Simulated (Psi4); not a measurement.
**PBE0/def2-TZVPPD (core potential) run of HI (hydrogen iodide)**

Aim: the vertical electron affinity of HI (hydrogen iodide) at PBE0/def2-TZVPPD (core potential), from 2 runs. 

Program for the calculation: Psi4 1.11.

1 further run of the same task is left out (it didn't finish).

**Measured values to compare with.**

From NIST CCCBDB, for the gas: dipole moment 0.45 D.

The results are compared with them further down.

**1. The system as given**

HI: 2 atoms, total charge 0, spin state singlet. SMILES: `I`. The shape is that of a PBE0-D4/def2-TZVP optimisation.

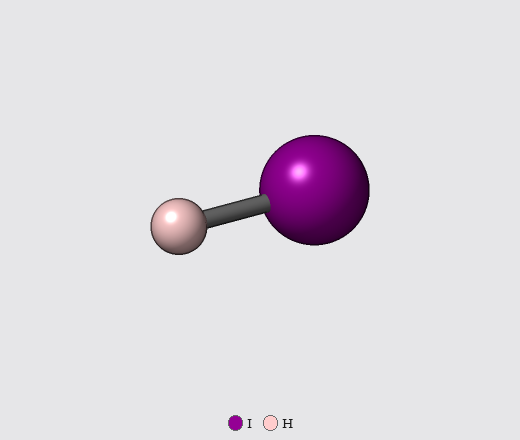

The structure, seen from a chosen angle (iodine purple, hydrogen pink).

**2. Energy and gradient at PBE0/def2-TZVPPD (core potential)**

The input, calc.inp:

```
memory 1600 mb

molecule {
  I
  H 1 1.609958
  symmetry c1
  no_reorient
  no_com
}

set globals {
  puream               true
  e_convergence        1e-09
  d_convergence        1e-08
  scf_type             pk
  dft_radial_points    99
  dft_spherical_points 590
}

gradient("pbe0/def2-TZVPPD")
```

Started as:

```bash
$ psi4 -i calc.inp -o calc.out -n 1
```

calc.out:

```text
[...]
    !!!  WARNING: ECP capability is in beta. Please check occupations closely.  !!!
[...]
  Running in c1 symmetry.
[...]
  Nuclear repulsion =    8.217251795854303
[...]
  Multiplicity = 1
[...]
  Nalpha       = 13
  Nbeta        = 13
[...]
    Number of basis functions: 76
[...]
   @RKS iter   1:  -297.91686354853414   -1.93560e+00   1.25674e-02 ADIIS/DIIS
[...]
   @RKS iter  10:  -298.31850991002710   -5.17275e-12   4.39239e-09 DIIS
[...]
    Orbital Energies [Eh]
    ---------------------
    Doubly Occupied:
       1A     -6.912049     2A     -4.926675     3A     -4.915392
       4A     -4.915392     5A     -1.954421     6A     -1.949760
       7A     -1.949760     8A     -1.939996     9A     -1.939996
      10A     -0.732630    11A     -0.422975    12A     -0.292365
      13A     -0.292365
[...]
  @RKS Final Energy:  -298.31850991002710
   => Energetics <=
    Nuclear Repulsion Energy =              8.2172517958543025
    One-Electron Energy =                -534.7916988304807546
    Two-Electron Energy =                 245.4585629182720652
    DFT Exchange-Correlation Energy =     -17.2026257936726985
    Empirical Dispersion Energy =           0.0000000000000000
    VV10 Nonlocal Energy =                  0.0000000000000000
    Total Energy =                       -298.3185099100271600
[...]
 Multipole Moments:
 ------------------------------------------------------------------------------------
     Multipole            Electronic (a.u.)      Nuclear  (a.u.)        Total (a.u.)
 ------------------------------------------------------------------------------------
 L = 1.  Multiply by 2.5417464519 to convert [e a0] to [Debye]
 Dipole X            :         -0.0000001            0.0000000           -0.0000001
 Dipole Y            :         -0.0000000            0.0000000           -0.0000000
 Dipole Z            :         -2.2385864            2.4191335            0.1805471
 Magnitude           :                                                    0.1805471
[...]
  -Total Gradient:
     Atom            X                  Y                   Z
    ------   -----------------  -----------------  -----------------
       1        0.000000000157    -0.000000001397     0.000046135604
       2       -0.000000000157     0.000000001397    -0.000054500788
[...]
```

It took 5.7 s on 1 thread of Intel Xeon 6975P-C (Granite Rapids), shared host; peak memory 0.51 GiB.

**3. The doublet anion: a single-point energy at UPBE0/def2-TZVPPD (core potential)**

The input, hi.inp:

```
memory 1600 MB

molecule {
  -1 2
  I     -0.683900     0.245800    -0.346200
  H      0.683900    -0.245800     0.346200
  units angstrom
  symmetry c1
}

set reference uks
set puream true
set e_convergence 1e-09
set d_convergence 1e-08
set scf_type pk
set dft_radial_points 99
set dft_spherical_points 590
set maxiter 100

e_tot, wfn = energy('pbe0/def2-TZVPPD', return_wfn=True)
oeprop(wfn, 'QUADRUPOLE', 'MAYER_INDICES', 'WIBERG_LOWDIN_INDICES')
```

Started as:

```bash
$ psi4 -n 1 hi.inp hi.out
```

hi.out:

```text
[...]
    !!!  WARNING: ECP capability is in beta. Please check occupations closely.  !!!
[...]
  Running in c1 symmetry.
[...]
  Nuclear repulsion =    8.217251164594737
[...]
  Multiplicity = 2
[...]
  Nalpha       = 14
  Nbeta        = 13
[...]
    Number of basis functions: 76
[...]
   @UKS iter   1:  -297.68005475245820   -1.68566e+00   1.42881e-02 ADIIS/DIIS
[...]
   @UKS iter  15:  -298.29137619088135   -1.55012e-10   9.04601e-09 DIIS
[...]
   @S^2 Observed:                7.531687671E-01
[...]
    Orbital Energies [Eh]
    ---------------------
    Alpha Occupied:
       1A     -6.695160     2A     -4.707752     3A     -4.699458
       4A     -4.699458     5A     -1.736141     6A     -1.732257
       7A     -1.732257     8A     -1.725277     9A     -1.725277
      10A     -0.522002    11A     -0.213481    12A     -0.091893
      13A     -0.091893    14A      0.085986
    Alpha Virtual:
      15A      0.128861    16A      0.140928    17A      0.140928
      18A      0.188442    19A      0.240976    20A      0.240976
      21A      0.253912    22A      0.253912    23A      0.300876
      24A      0.316595    25A      0.385201    26A      0.385201
[...]
  @UKS Final Energy:  -298.29137619088135
   => Energetics <=
    Nuclear Repulsion Energy =              8.2172511645947370
    One-Electron Energy =                -540.3236854449179418
    Two-Electron Energy =                 251.1530702996936384
    DFT Exchange-Correlation Energy =     -17.3380122102517689
    Empirical Dispersion Energy =           0.0000000000000000
    VV10 Nonlocal Energy =                  0.0000000000000000
    Total Energy =                       -298.2913761908813512
[...]
 Multipole Moments:
 ------------------------------------------------------------------------------------
     Multipole            Electronic (a.u.)      Nuclear  (a.u.)        Total (a.u.)
 ------------------------------------------------------------------------------------
 L = 1.  Multiply by 2.5417464519 to convert [e a0] to [Debye]
 Dipole X            :         -0.0000013           -0.0000000           -0.0000013
 Dipole Y            :         -0.0000009           -0.0000000           -0.0000009
 Dipole Z            :         -2.0997061            2.4191337            0.3194276
 Magnitude           :                                                    0.3194276
 L = 2.  Multiply by 1.3450342976 to convert [e a0^2] to [Debye ang]
 Quadrupole XX       :        -26.6434913            0.0000000          -26.6434913
 Quadrupole XY       :         -0.0000000            0.0000000           -0.0000000
[...]
```

Wall time 6 s (1 thread of Intel Xeon 6975P-C (Granite Rapids), shared host); peak memory 0.5 GiB.

**4. What came out**

At PBE0/def2-TZVPPD (core potential):

| quantity | value |
| --- | --- |
| singlet HI: total energy | -298.31851 Eh |
| singlet HI: dipole moment | 0.46 D |
| singlet HI: HOMO energy | -7.96 eV |
| singlet HI: LUMO energy | -0.93 eV |
| singlet HI: HOMO–LUMO gap | 7.02 eV |
| singlet HI: largest force on an atom | 0.003 eV/Å |
| doublet anion: total energy | -298.29138 Eh |
| doublet anion: HOMO energy (highest over α and β) | 2.34 eV |
| doublet anion: LUMO energy (lowest over α and β) | 3.51 eV |
| doublet anion: ⟨S²⟩ | 0.753 |
| vertical electron affinity (to the doublet anion) | -0.738 eV |

**Reading.** The anion lies 0.74 eV (71.2 kJ/mol) above the neutral: the electron isn't bound at this level, and such a value depends on the basis. At PBE0/def2-TZVPPD: The measured dipole moment is 0.45 D (NIST CCCBDB); the computed value is within 0.01 D. The HOMO (doublet anion) lies at positive energy, 2.34 eV; only total energies tell whether the electron is bound.
